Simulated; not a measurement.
# CH₄ClSSi radical: one molecule under many settings

Aim: run CH₄ClSSi radical under a spread of inputs, and see what each costs and gives.

Method: the settings change from run to run; program: unnamed code, Gaussian basis.

## 1. The molecule

The geometry comes from an earlier relaxation with PBE0-D4 in a triple-zeta def2 set; it is a stationary point, not always the lowest conformer.

8 atoms, charge 0, spin multiplicity 2.

Atoms are counted from 1 here; the program's logs count them from 0.

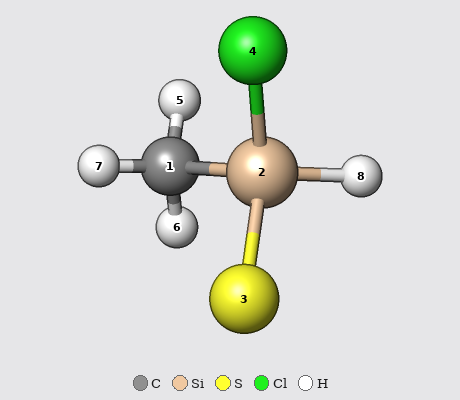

The geometry (carbon grey, silicon light orange, sulfur yellow, chlorine green, hydrogen white); atoms are numbered from 1 in the order of the file.

## 2. B97/x2c-TZVPPall

in.yaml

```yaml
crystal:
  periodic: [false, false, false]
  atoms:
    - {symbol: C, position_ang: [-0.162273, 1.003634, -0.149729]}
    - {symbol: Si, position_ang: [0.068243, -0.811344, 0.179403]}
    - {symbol: S, position_ang: [2.014713, -1.164071, 0.922109]}
    - {symbol: Cl, position_ang: [-0.334139, -1.843151, -1.558218]}
    - {symbol: H, position_ang: [-1.167060, 1.175127, -0.542713]}
    - {symbol: H, position_ang: [-0.033360, 1.575078, 0.771305]}
    - {symbol: H, position_ang: [0.560797, 1.354618, -0.888366]}
    - {symbol: H, position_ang: [-0.854723, -1.347091, 1.210410]}
basis:
  gaussian: {orbitals: x2c-TZVPPall}
magnetization: {spin_polarized: true, initial_magnetization: 1}
hamiltonian: {xc: {name: B97}}
output: {forces: true}
```

Command:

```console
$ dft run in.yaml --threads 4 --pin off --events-out ev --progress --plain --max-ram 10444MiB
```

Standard output, cut to the lines that bear on the results:

```text
Functional definition: B97
  name "B97"
  cite "Becke, J. Chem. Phys. 107, 8554 (1997) doi:10.1063/1.475007"
[...]
      + integral(e_c_pw_opposite_spin*poly(b97_u_opposite, cos0, cos1, cos2))
1319 factors; their error is unknown
[...]
mean field -32421.56743167 eV, -1191.4706269861 hartree, gradient 4.7e-6 eV, S^2 0.754059; 2 other end points of the search recorded, 0 dependent functions left out
[...]
reference -32421.56745579 eV, -1191.4706278725 hartree; 29, 28 occupied and 184, 185 virtual orbitals, 1319 factors
Total energy: -32421.56745579 eV, -1191.4706278725 hartree
Relativity: scalar
Atom 0 at    -0.162273     1.003634    -0.149729 Å, force    -0.030736     0.155449    -0.009179 eV/Å
Atom 1 at     0.068243    -0.811344     0.179403 Å, force    -0.068643    -0.075789     0.143415 eV/Å
Atom 2 at     2.014713    -1.164071     0.922109 Å, force     0.179912    -0.035164     0.092113 eV/Å
Atom 3 at    -0.334139    -1.843151    -1.558218 Å, force    -0.069656    -0.132957    -0.208404 eV/Å
Atom 4 at    -1.167060     1.175127    -0.542713 Å, force    -0.021321     0.019700    -0.008590 eV/Å
Atom 5 at    -0.033360     1.575078     0.771305 Å, force    -0.002627     0.029601     0.009171 eV/Å
Atom 6 at     0.560797     1.354618    -0.888366 Å, force     0.006820     0.020978    -0.010082 eV/Å
Atom 7 at    -0.854723    -1.347091     1.210410 Å, force     0.006250     0.018183    -0.008444 eV/Å
Dipole moment:    -0.144148     0.352025     0.109706 e Å
```

It took 14 s on 4 threads of Intel Xeon 6975P-C, shared host; peak memory 1.1 GiB.

Largest force 0.257 eV/Å, dipole 1.90 D, ⟨S²⟩ 0.754.

## 3. PBE-QIDH/def2-TZVPD

Options: atoms shaken by 0.15 Å, a point charge of 0.50 e beside it.

in.yaml

```yaml
crystal:
  periodic: [false, false, false]
  atoms:
    - {symbol: C, position_ang: [-0.065385, 1.069307, 0.007595]}
    - {symbol: Si, position_ang: [-0.073710, -0.690814, 0.152438]}
    - {symbol: S, position_ang: [2.170203, -1.200934, 0.995684]}
    - {symbol: Cl, position_ang: [-0.307846, -1.811340, -1.248652]}
    - {symbol: H, position_ang: [-1.165788, 1.033849, -0.419744]}
    - {symbol: H, position_ang: [-0.111204, 1.603017, 0.737380]}
    - {symbol: H, position_ang: [0.534192, 1.150698, -0.911712]}
    - {symbol: H, position_ang: [-0.986795, -1.485612, 1.052691]}
basis:
  gaussian: {orbitals: def2-TZVPD, point_charges: [{charge: 0.50, position_ang: [6.906, -0.245, 0.829]}]}
magnetization: {spin_polarized: true, initial_magnetization: 1}
hamiltonian: {xc: {name: PBE-QIDH}}
```

The command is unchanged.

Standard output, cut to the lines that bear on the results:

```text
Functional definition: PBE-QIDH
  name "PBE-QIDH"
  cite "Brémond, Sancho-García, Pérez-Jiménez & Adamo, J. Chem. Phys. 141, 031101 (2014) doi:10.1063/1.4890314"
  cite "Perdew, Burke & Ernzerhof, Phys. Rev. Lett. 77, 3865 (1996) doi:10.1103/PhysRevLett.77.3865"
[...]
1339 factors; integrals over basis functions are off by at most 1.1e-3 eV
[...]
mean field -32311.78206439 eV, -1187.4360891537 hartree, gradient 2.4e-6 eV, S^2 0.759451; 2 other end points of the search recorded, 0 dependent functions left out
16 core orbitals not correlated: weight in the atoms' cores, before any rotation towards them, 1.000 or more for the frozen orbitals, at most 0.000 for the correlated occupied ones
reference -32311.78208500 eV, -1187.4360899114 hartree; 13, 12 occupied and 179, 180 virtual orbitals, 1339 factors
second order -19.09242003 eV of doubles, -0.00000000 eV of singles
Total energy: -32318.14622501 eV, -1187.6699677430 hartree
```

Run time: 11 s. Hardware: 4 threads of Intel Xeon 6975P-C, shared host; peak memory 0.84 GiB.

⟨S²⟩ 0.759.

## 4. HSE06/6-31G*

Options: multiplicity 4, atoms shaken by 0.08 Å, finite nuclei, D3(BJ) with three-body dispersion, high accuracy, the search for lower states set to light.

in.yaml

```yaml
crystal:
  periodic: [false, false, false]
  atoms:
    - {symbol: C, position_ang: [-0.069334, 0.960275, -0.204929]}
    - {symbol: Si, position_ang: [-0.067109, -0.960514, 0.207506]}
    - {symbol: S, position_ang: [1.996675, -1.259915, 0.890950]}
    - {symbol: Cl, position_ang: [-0.328978, -1.821497, -1.546518]}
    - {symbol: H, position_ang: [-0.960583, 1.183942, -0.536583]}
    - {symbol: H, position_ang: [0.074109, 1.505682, 0.747711]}
    - {symbol: H, position_ang: [0.662375, 1.381836, -0.920541]}
    - {symbol: H, position_ang: [-0.914375, -1.399329, 1.178788]}
basis:
  gaussian: {orbitals: "6-31G*", nuclear_model: gaussian}
magnetization: {spin_polarized: true, initial_magnetization: 3}
hamiltonian: {xc: {name: HSE06}, dispersion: d3bjatm}
accuracy: high
scf: {lower_state_search: light}
```

Launched as before.

Standard output, cut to the lines that bear on the results:

```text
Functional definition: HSE06
  name "HSE06"
  cite "Heyd, Scuseria & Ernzerhof, J. Chem. Phys. 118, 8207 (2003) doi:10.1063/1.1564060"
  cite "Krukau, Vydrov, Izmaylov & Scuseria, J. Chem. Phys. 125, 224106 (2006) doi:10.1063/1.2404663"
  cite "Heyd & Scuseria, J. Chem. Phys. 120, 7274 (2004) doi:10.1063/1.1668634"
  cite "Ernzerhof & Perdew, J. Chem. Phys. 109, 3313 (1998) doi:10.1063/1.476928"
  cite "Perdew, Burke & Ernzerhof, Phys. Rev. Lett. 77, 3865 (1996) doi:10.1103/PhysRevLett.77.3865"
  parent pbe
[...]
  # The whole range is PBE's own exchange, as in plane waves. The composition of these papers is wPBEh.
[...]
1706 factors; integrals over basis functions are off by at most 4.0e-9 eV
106 factors; integrals over basis functions are off by at most 1.5e-9 eV
[...]
mean field -32317.99139195 eV, -1187.6642777328 hartree, gradient 8.3e-8 eV, S^2 3.755222; 8 other end points of the search recorded, 0 dependent functions left out
reference -32317.99139529 eV, -1187.6642778555 hartree; 30, 27 occupied and 50, 53 virtual orbitals, 1706 factors
Total energy: -32318.15639549 eV, -1187.6703415011 hartree
```

Wall time 4.4 s (4 threads of Intel Xeon 6975P-C, shared host); peak memory 0.44 GiB.

⟨S²⟩ 3.755.

## 5. B97M-V/6-31G*

This run has atoms shaken by 0.03 Å, finite nuclei, high accuracy.

in.yaml

```yaml
crystal:
  periodic: [false, false, false]
  atoms:
    - {symbol: C, position_ang: [-0.153462, 0.955980, -0.127991]}
    - {symbol: Si, position_ang: [0.114179, -0.845318, 0.175406]}
    - {symbol: S, position_ang: [1.995174, -1.151366, 0.896805]}
    - {symbol: Cl, position_ang: [-0.392144, -1.887371, -1.562557]}
    - {symbol: H, position_ang: [-1.145269, 1.204496, -0.537897]}
    - {symbol: H, position_ang: [0.015451, 1.572129, 0.697535]}
    - {symbol: H, position_ang: [0.552948, 1.331618, -0.941403]}
    - {symbol: H, position_ang: [-0.810360, -1.391098, 1.216691]}
basis:
  gaussian: {orbitals: "6-31G*", nuclear_model: gaussian}
magnetization: {spin_polarized: true, initial_magnetization: 1}
hamiltonian: {xc: {name: B97M-V}}
accuracy: high
```

Same command.

Standard output, cut to the lines that bear on the results:

```text
Functional definition: B97M-V
  name "B97M-V"
  cite "Mardirossian & Head-Gordon, J. Chem. Phys. 142, 074111 (2015) doi:10.1063/1.4907719"
  cite "Becke, J. Chem. Phys. 107, 8554 (1997) doi:10.1063/1.475007"
  cite "Vydrov & Van Voorhis, J. Chem. Phys. 133, 244103 (2010) doi:10.1063/1.3521275"
  # Of w^i u^j: cxij and so on, Table III.
[...]
  gx(w, u) = cx00 + cx01*u + cx02*u^2 + (cx10 + cx11*u)*w
  gss(w, u) = css00 + css02*u^2 + css10*w + (css32*w^3 + css42*w^4)*u^2
  gos(w, u) = cos00 + cos01*u + cos03*u^3 + cos10*w + cos32*w^3*u^2
[...]
      + integral(e_c_pw_mod_opposite_spin*gos(b97_w_opposite, b97_u_opposite)) + vv10(b, c)
1705 factors; integrals over basis functions are off by at most 3.8e-9 eV
[...]
mean field -32329.74686058 eV, -1188.0962832367 hartree, gradient 5.8e-8 eV, S^2 0.753406; 3 other end points of the search recorded, 0 dependent functions left out
reference -32329.74686529 eV, -1188.0962834101 hartree; 29, 28 occupied and 51, 52 virtual orbitals, 1705 factors
Total energy: -32329.74686529 eV, -1188.0962834101 hartree
```

Run time: 19 s. Hardware: 4 threads of Intel Xeon 6975P-C, shared host; peak memory 0.86 GiB.

⟨S²⟩ 0.753.

## 6. BLYP/def2-SVP

This run has charge +1, multiplicity 1, D4 dispersion, relativity set to scalar.

in.yaml

```yaml
crystal:
  periodic: [false, false, false]
  atoms:
    - {symbol: C, position_ang: [-0.162273, 1.003634, -0.149729]}
    - {symbol: Si, position_ang: [0.068243, -0.811344, 0.179403]}
    - {symbol: S, position_ang: [2.014713, -1.164071, 0.922109]}
    - {symbol: Cl, position_ang: [-0.334139, -1.843151, -1.558218]}
    - {symbol: H, position_ang: [-1.167060, 1.175127, -0.542713]}
    - {symbol: H, position_ang: [-0.033360, 1.575078, 0.771305]}
    - {symbol: H, position_ang: [0.560797, 1.354618, -0.888366]}
    - {symbol: H, position_ang: [-0.854723, -1.347091, 1.210410]}
basis:
  gaussian: {orbitals: def2-SVP}
total_charge: 1
hamiltonian: {xc: {name: BLYP}, dispersion: d4, pseudopotentials: {relativity: scalar}}
```

Launched as before.

Standard output:

```text
Functional definition: BLYP
  name "BLYP"
  cite "Becke, Phys. Rev. A 38, 3098 (1988) doi:10.1103/PhysRevA.38.3098"
  cite "Lee, Yang & Parr, Phys. Rev. B 37, 785 (1988) doi:10.1103/PhysRevB.37.785"
  parameter beta = 0.0042
  parameter a = 0.04918
  parameter b = 0.132
  parameter c = 0.2533
  parameter d = 0.349
  exchange = b88_x(beta = beta)
  correlation = lyp_c(a = a, b = b, c = c, d = d)
986 factors; their error is unknown
mean field evaluation 1: about -32378.1949 eV, gradient 7.1e1 eV
mean field evaluation 2: about -32321.2775 eV, gradient 1.3e2 eV
mean field evaluation 4: about -32371.9749 eV, gradient 6.1e1 eV
mean field evaluation 8: about -32391.8714 eV, gradient 1.5e1 eV
mean field evaluation 16: about -32392.7677 eV, gradient 1.8e-1 eV
mean field evaluation 32: about -32392.5954 eV, gradient 1.2e0 eV
mean field -32392.70091480 eV, -1190.4098020576 hartree, gradient 9.8e-6 eV, S^2 0.000000; 5 other end points of the search recorded, 0 dependent functions left out
reference -32392.70122268 eV, -1190.4098133720 hartree; 28, 28 occupied and 60, 60 virtual orbitals, 986 factors
Total energy: -32393.11342704 eV, -1190.4249616027 hartree
Relativity: scalar
```

Wall time 1.1 s (4 threads of Intel Xeon 6975P-C, shared host).

## 7. B2GP-PLYP/cc-pVTZ-DK

This run has multiplicity 4.

in.yaml: that of step 6 with these lines changed.

```diff
@@ -12,4 +12,4 @@
 basis:
-  gaussian: {orbitals: def2-SVP}
-total_charge: 1
-hamiltonian: {xc: {name: BLYP}, dispersion: d4, pseudopotentials: {relativity: scalar}}
+  gaussian: {orbitals: cc-pVTZ-DK}
+magnetization: {spin_polarized: true, initial_magnetization: 3}
+hamiltonian: {xc: {name: B2GP-PLYP}}
```

The command is unchanged.

Standard output, cut to the lines that bear on the results:

```text
Functional definition: B2GP-PLYP
  name "B2GP-PLYP"
  cite "Karton, Tarnopolsky, Lamère, Schatz & Martin, J. Phys. Chem. A 112, 12868 (2008) doi:10.1021/jp801805p"
  cite "Becke, Phys. Rev. A 38, 3098 (1988) doi:10.1103/PhysRevA.38.3098"
  cite "Lee, Yang & Parr, Phys. Rev. B 37, 785 (1988) doi:10.1103/PhysRevB.37.785"
[...]
1074 factors; integrals over basis functions are off by at most 1.1e-3 eV
[...]
mean field -32397.40889799 eV, -1190.5828172487 hartree, gradient 9.5e-6 eV, S^2 3.761052; 7 other end points of the search recorded, 0 dependent functions left out
16 core orbitals not correlated: weight in the atoms' cores, before any rotation towards them, 1.000 or more for the frozen orbitals, at most 0.000 for the correlated occupied ones
reference -32397.40902030 eV, -1190.5828217436 hartree; 14, 11 occupied and 158, 161 virtual orbitals, 1074 factors
second order -19.55611750 eV of doubles, -0.00000000 eV of singles
Total energy: -32404.44922261 eV, -1190.8415444062 hartree
Relativity: scalar
```

It took 8.5 s on 4 threads of Intel Xeon 6975P-C, shared host; peak memory 0.57 GiB.

⟨S²⟩ 3.761.

## 8. B2PLYP/cc-pVDZ

Options: coordinates scaled by 1.05, the search for lower states set to off.

in.yaml

```yaml
crystal:
  periodic: [false, false, false]
  atoms:
    - {symbol: C, position_ang: [-0.170387, 1.053815, -0.157216]}
    - {symbol: Si, position_ang: [0.071656, -0.851911, 0.188373]}
    - {symbol: S, position_ang: [2.115449, -1.222275, 0.968214]}
    - {symbol: Cl, position_ang: [-0.350846, -1.935309, -1.636129]}
    - {symbol: H, position_ang: [-1.225413, 1.233883, -0.569848]}
    - {symbol: H, position_ang: [-0.035028, 1.653832, 0.809870]}
    - {symbol: H, position_ang: [0.588837, 1.422349, -0.932784]}
    - {symbol: H, position_ang: [-0.897459, -1.414445, 1.270931]}
basis:
  gaussian: {orbitals: cc-pVDZ}
magnetization: {spin_polarized: true, initial_magnetization: 1}
hamiltonian: {xc: {name: B2PLYP}}
scf: {lower_state_search: off}
```

The command is unchanged.

Standard output, cut to the lines that bear on the results:

```text
Functional definition: B2PLYP
  name "B2PLYP"
  cite "Grimme, J. Chem. Phys. 124, 034108 (2006) doi:10.1063/1.2148954"
  cite "Becke, Phys. Rev. A 38, 3098 (1988) doi:10.1103/PhysRevA.38.3098"
  cite "Lee, Yang & Parr, Phys. Rev. B 37, 785 (1988) doi:10.1103/PhysRevB.37.785"
[...]
873 factors; integrals over basis functions are off by at most 1.1e-3 eV
[...]
mean field -32322.11332495 eV, -1187.8157559767 hartree, gradient 2.1e-6 eV, S^2 0.754864; 0 other end points of the search recorded, 0 dependent functions left out
16 core orbitals not correlated: weight in the atoms' cores, before any rotation towards them, 1.000 or more for the frozen orbitals, at most 0.000 for the correlated occupied ones
reference -32322.11348613 eV, -1187.8157618999 hartree; 13, 12 occupied and 59, 60 virtual orbitals, 873 factors
second order -16.16859432 eV of doubles, -0.00000000 eV of singles
Total energy: -32326.47900660 eV, -1187.9761918180 hartree
Checks for a lower state left out: stability, starts, cluster_reference, orbital_swaps, neighbouring_geometries, increment
```

Run time: 1.4 s. Hardware: 4 threads of Intel Xeon 6975P-C, shared host; peak memory 0.25 GiB.

⟨S²⟩ 0.755.

## 9. r2SCAN/x2c-TZVPPall

Set apart from the defaults: charge +1, multiplicity 1.

in.yaml

```yaml
crystal:
  periodic: [false, false, false]
  atoms:
    - {symbol: C, position_ang: [-0.162273, 1.003634, -0.149729]}
    - {symbol: Si, position_ang: [0.068243, -0.811344, 0.179403]}
    - {symbol: S, position_ang: [2.014713, -1.164071, 0.922109]}
    - {symbol: Cl, position_ang: [-0.334139, -1.843151, -1.558218]}
    - {symbol: H, position_ang: [-1.167060, 1.175127, -0.542713]}
    - {symbol: H, position_ang: [-0.033360, 1.575078, 0.771305]}
    - {symbol: H, position_ang: [0.560797, 1.354618, -0.888366]}
    - {symbol: H, position_ang: [-0.854723, -1.347091, 1.210410]}
basis:
  gaussian: {orbitals: x2c-TZVPPall}
total_charge: 1
hamiltonian: {xc: {name: r2SCAN}}
```

The command is unchanged.

Standard output, cut to the lines that bear on the results:

```text
Functional definition: r2SCAN
  name "r2SCAN"
  cite "Furness, Kaplan, Ning, Perdew & Sun, J. Phys. Chem. Lett. 11, 8208 (2020) doi:10.1021/acs.jpclett.0c02405"
  cite "Furness, Kaplan, Ning, Perdew & Sun, J. Phys. Chem. Lett. 11, 9248 (2020) doi:10.1021/acs.jpclett.0c03077"
  parent r2scan
[...]
1307 factors; their error is unknown
[...]
mean field -32412.37716293 eV, -1191.1328908392 hartree, gradient 1.8e-6 eV, S^2 0.000000; 5 other end points of the search recorded, 0 dependent functions left out
reference -32412.37717348 eV, -1191.1328912270 hartree; 28, 28 occupied and 185, 185 virtual orbitals, 1307 factors
Total energy: -32412.37717348 eV, -1191.1328912270 hartree
Relativity: scalar
```

Wall time 4.4 s (4 threads of Intel Xeon 6975P-C, shared host); peak memory 0.36 GiB.

## 10. HSE06/aug-cc-pVTZ

This run has restricted open-shell orbitals, atoms shaken by 0.15 Å, D3(BJ) dispersion.

in.yaml

```yaml
crystal:
  periodic: [false, false, false]
  atoms:
    - {symbol: C, position_ang: [-0.555099, 1.057848, -0.330962]}
    - {symbol: Si, position_ang: [-0.074786, -0.833113, -0.055247]}
    - {symbol: S, position_ang: [2.088251, -1.143090, 0.929246]}
    - {symbol: Cl, position_ang: [-0.258554, -1.954084, -1.965919]}
    - {symbol: H, position_ang: [-1.224636, 1.248277, -0.346230]}
    - {symbol: H, position_ang: [0.188769, 1.574251, 0.674317]}
    - {symbol: H, position_ang: [0.532297, 1.219312, -0.770977]}
    - {symbol: H, position_ang: [-1.025585, -1.321976, 1.186007]}
basis:
  gaussian: {orbitals: aug-cc-pVTZ}
magnetization: {spin_polarized: false, initial_magnetization: 1}
hamiltonian: {xc: {name: HSE06}, dispersion: d3bj}
output: {forces: true}
```

Launched as before.

Standard output, cut to the lines that bear on the results:

```text
Functional definition: HSE06
  name "HSE06"
  cite "Heyd, Scuseria & Ernzerhof, J. Chem. Phys. 118, 8207 (2003) doi:10.1063/1.1564060"
  cite "Krukau, Vydrov, Izmaylov & Scuseria, J. Chem. Phys. 125, 224106 (2006) doi:10.1063/1.2404663"
  cite "Heyd & Scuseria, J. Chem. Phys. 120, 7274 (2004) doi:10.1063/1.1668634"
  cite "Ernzerhof & Perdew, J. Chem. Phys. 109, 3313 (1998) doi:10.1063/1.476928"
  cite "Perdew, Burke & Ernzerhof, Phys. Rev. Lett. 77, 3865 (1996) doi:10.1103/PhysRevLett.77.3865"
  parent pbe
[...]
  # The whole range is PBE's own exchange, as in plane waves. The composition of these papers is wPBEh.
[...]
1543 factors; their error is unknown
126 factors; integrals over basis functions are off by at most 4.5e-6 eV
[...]
mean field -32318.65333186 eV, -1187.6886035758 hartree, gradient 5.2e-6 eV, S^2 0.750000; 3 other end points of the search recorded, 0 dependent functions left out
[...]
reference -32318.65340480 eV, -1187.6886062564 hartree; 29, 28 occupied and 259, 260 virtual orbitals, 1543 factors
Total energy: -32318.81448411 eV, -1187.6945258118 hartree
Atom 0 at    -0.555099     1.057848    -0.330962 Å, force    53.834752   -14.785323     5.127675 eV/Å
Atom 1 at    -0.074786    -0.833113    -0.055247 Å, force    -0.426267    -0.047534     1.333952 eV/Å
Atom 2 at     2.088251    -1.143090     0.929246 Å, force    -2.215470     0.391527    -1.242823 eV/Å
Atom 3 at    -0.258554    -1.954084    -1.965919 Å, force     0.183199     1.037414     1.974930 eV/Å
Atom 4 at    -1.224636     1.248277    -0.346230 Å, force   -46.127224    14.203297    -2.390900 eV/Å
Atom 5 at     0.188769     1.574251     0.674317 Å, force    -3.128388    -1.601223    -1.793393 eV/Å
Atom 6 at     0.532297     1.219312    -0.770977 Å, force    -3.240732     0.834578    -1.378963 eV/Å
Atom 7 at    -1.025585    -1.321976     1.186007 Å, force     1.120131    -0.032735    -1.630477 eV/Å
Dipole moment:    -0.137516     0.368859     0.136496 e Å
```

It took 20 s on 4 threads of Intel Xeon 6975P-C, shared host; peak memory 1.7 GiB.

Largest force 56.063 eV/Å, dipole 2.00 D.

## 11. The runs in one table

```
               level  charge  multiplicity              geometry  functions  energy (eV)   time
    B97/x2c-TZVPPall       0             2               relaxed        213   -32421.567   14 s
 PBE-QIDH/def2-TZVPD       0             2  shaken, point charge        208   -32318.146   11 s
        HSE06/6-31G*       0             4                shaken         80   -32318.156  4.4 s
       B97M-V/6-31G*       0             2                shaken         80   -32329.747   19 s
       BLYP/def2-SVP       1             1               relaxed         88   -32393.113  1.1 s
B2GP-PLYP/cc-pVTZ-DK       0             4               relaxed        188   -32404.449  8.5 s
      B2PLYP/cc-pVDZ       0             2                scaled         88   -32326.479  1.4 s
 r2SCAN/x2c-TZVPPall       1             1               relaxed        213   -32412.377  4.4 s
   HSE06/aug-cc-pVTZ       0             2                shaken        288   -32318.814   20 s
```

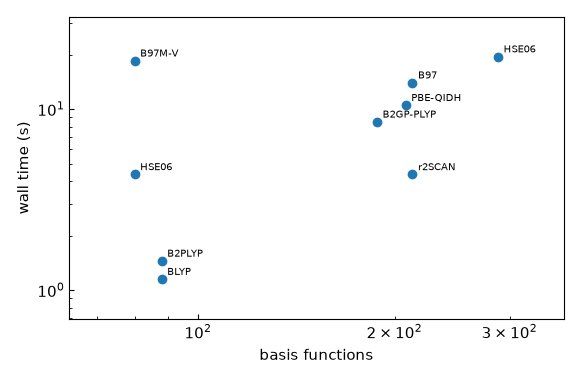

Wall time against the number of basis functions (shared host).

## 12. Results

| quantity | value |
| --- | --- |
| runs | 9 |
| quickest | BLYP/def2-SVP, 1.1 s |
| slowest | HSE06/aug-cc-pVTZ, 20 s |

What this shows: The runs differ in state or geometry as well as level, so their energies can't be set against each other. HSE06/aug-cc-pVTZ took 17 times as long as BLYP/def2-SVP. The jobs differ in tasks and options as well as level. At the PBE0-D4/def2-TZVP geometry and in the same state, runs without warnings or point charges leave forces up to 0.26 eV/Å (B97/x2c-TZVPPall), against 56.1 eV/Å where the atoms were moved.
